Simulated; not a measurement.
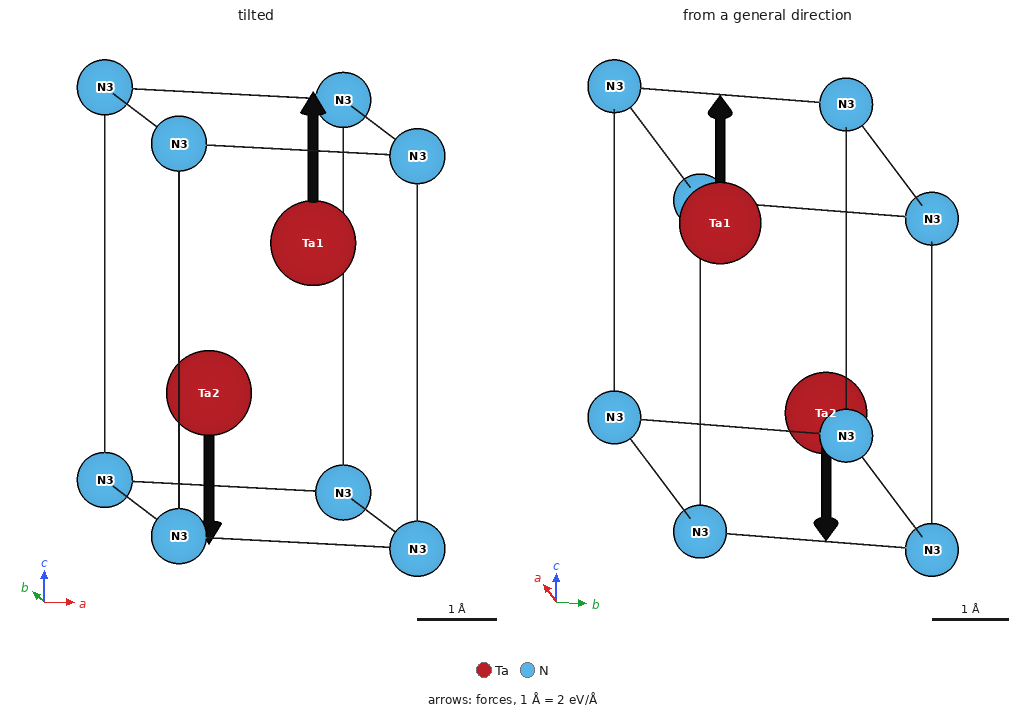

Shown here is a spheres-only view of the crystal, taken slightly off an axis and from a general direction. Thin lines show the simulation cell, with boundary atoms drawn in all their periodic places. The arrows are the computed forces on the atoms.

System: Ta$_{2}$N. Level of theory: DFT PBE, scalar-relativistic, plane waves, PAW. Settings were an energy cutoff of 420 eV, the zone sampled with 15×15×10 points, Gaussian smearing of 0.1 eV, no spin polarisation.

Is the structure at rest?

Answer. No. The atoms still feel forces of up to about 3 eV/Å, far above a usual threshold of 0.01 to 0.03 eV/Å.

Which atom carries the strongest force?

Answer. Ta1 and Ta2, about 3 eV/Å.

It goes back to a structure listed in the Materials Project. The cell was then strained or its atoms displaced on purpose. An electronic-structure calculation with the program was run on it.

Time and hardware: the PBE single point behind this (3 atoms in its input) took 7.3 s of wall time on one thread (processor not recorded). The program was a development build.
